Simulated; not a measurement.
# Formation energy of Br_i in LiBr

A Br interstitial, placed in a void with 8 neighbours (Br_i) in LiBr (Fm3̄m), in a supercell of 54 atoms. The energies are PBE results of an electronic-structure code. Zero on the horizontal axis is the valence edge.

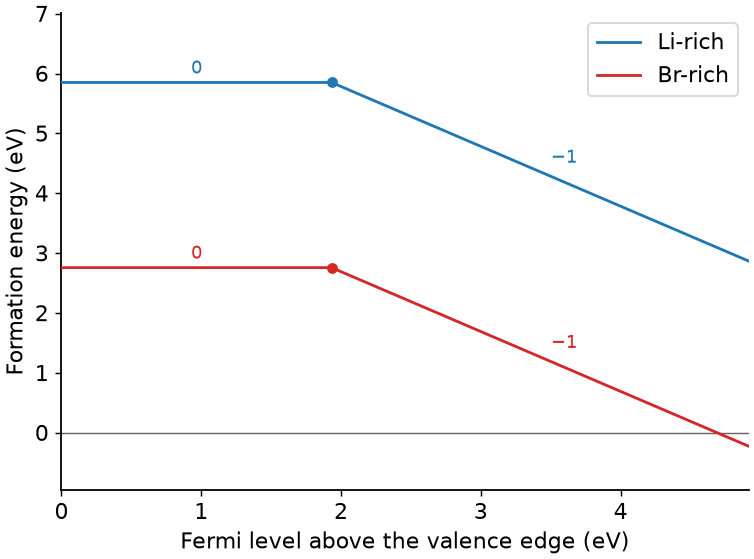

From the valence edge to the conduction edge the lowest charge state goes 0 → −1. The transition level is ε(0/−1) = 1.93 eV, counted from the valence edge. Going from Li-rich to Br-rich conditions lowers all formation energies by 3.09 eV and leaves the transition levels where they are. Under Br-rich conditions the energy falls below zero for some positions of the Fermi level, where the crystal would take up the defect by itself. Compounds other than the host aren't considered in these limits. Charge states from 0 to −1 were run. Only this site was run; in some charge states another one may be lower. The gap of 4.92 eV is that of PBE, which is as a rule too small; with a hybrid functional levels can move by an eV or more too.

Values given without a source come from calculations.

Measured cost of this study's runs, whether or not they are used above, all on 4 threads of Arm Neoverse V1, shared host:

| run | level | formula | atoms | charge | k-mesh | cutoff | runs | wall time |
| --- | --- | --- | --- | --- | --- | --- | --- | --- |
| relaxation of atoms | PBE | Li27Br28 | 55 | -1 | 1×1×1 | 420 eV | 1 | 29 s |
| relaxation of atoms | PBE, spin-polarised | Li27Br28 | 55 | 0 | 1×1×1 | 420 eV | 1 | 3 min |
| SCF | PBE | LiBr | 54 | 0 | 1×1×1 | 420 eV | 1 | 7.8 s |
| SCF and bands | PBE | LiBr | 2 | 0 | 9×9×9 | 420 eV | 2 | 0.69 to 0.71 s each |
| SCF, from a saved state | PBE | Li27Br28 | 55 | -1 | 2×2×2 | 420 eV | 1 | 66 s |
| SCF, from a saved state | PBE, spin-polarised | Li27Br28 | 55 | 0 | 2×2×2 | 420 eV | 1 | 2.4 min |
| SCF and fields at the nuclei, from a saved state | PBE, spin-polarised | Li27Br28 | 55 | 0 | 2×2×2 | 420 eV | 1 | 2.7 min |
| SCF | PBE | LiBr | 54 | 0 | 2×2×2 | 420 eV | 1 | 14 s |
| place-levels (post-processing) | PBE | Li27Br28 | 55 | 0 | – | – | 1 | 0.24 s |

Each time is that of one step. Some steps read the files of earlier runs, which need not all be listed here.
